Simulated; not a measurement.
# How the lattice of AgBr takes up heat

AgBr, cubic, space group Fm3̄m (No. 225), with a = 5.584 Å. The phonons behind the curve were computed with LDA by linear response on a 4 × 4 × 4 mesh of wavevectors (a plane-wave cutoff of 420 eV and 12 × 12 × 12 k-points).

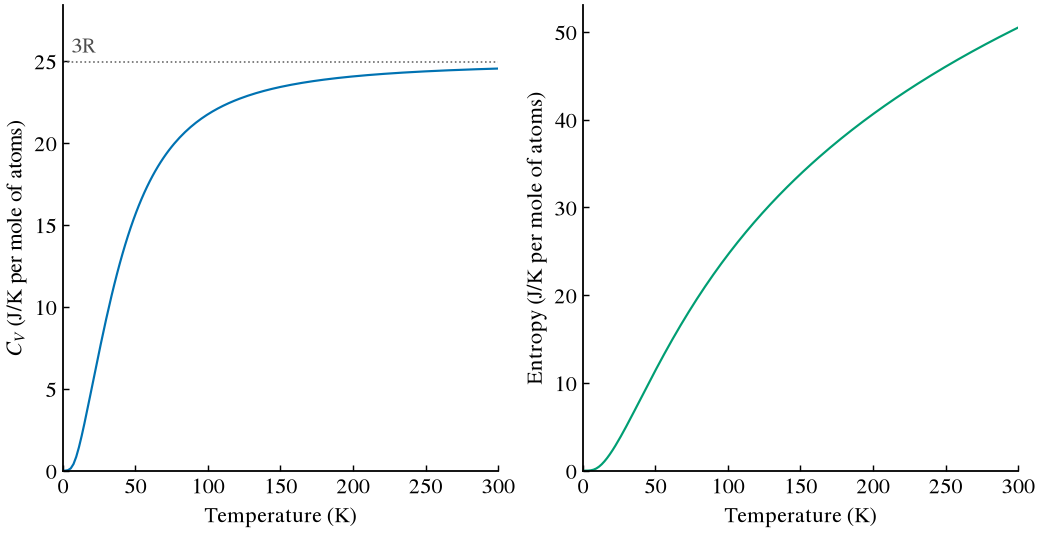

At 300 K the heat capacity is 24.5 J/K per mole of atoms, 98 % of the classical 3R = 24.9. Half of 3R is reached at 39 K and 90 % at 115 K. The highest phonon frequency is 147 cm⁻¹, which corresponds to 211 K: far below that temperature the stiffest modes are hardly excited. The vibrational entropy at 300 K is 50.5 J/K per mole of atoms. All of this is harmonic, at constant volume.

Measured cost: 4 min on 4 threads of Arm Neoverse V2, shared host (DFPT phonons, LDA, AgBr, 2 atoms, k-mesh 12×12×12, cutoff 420 eV, q-mesh 4×4×4).
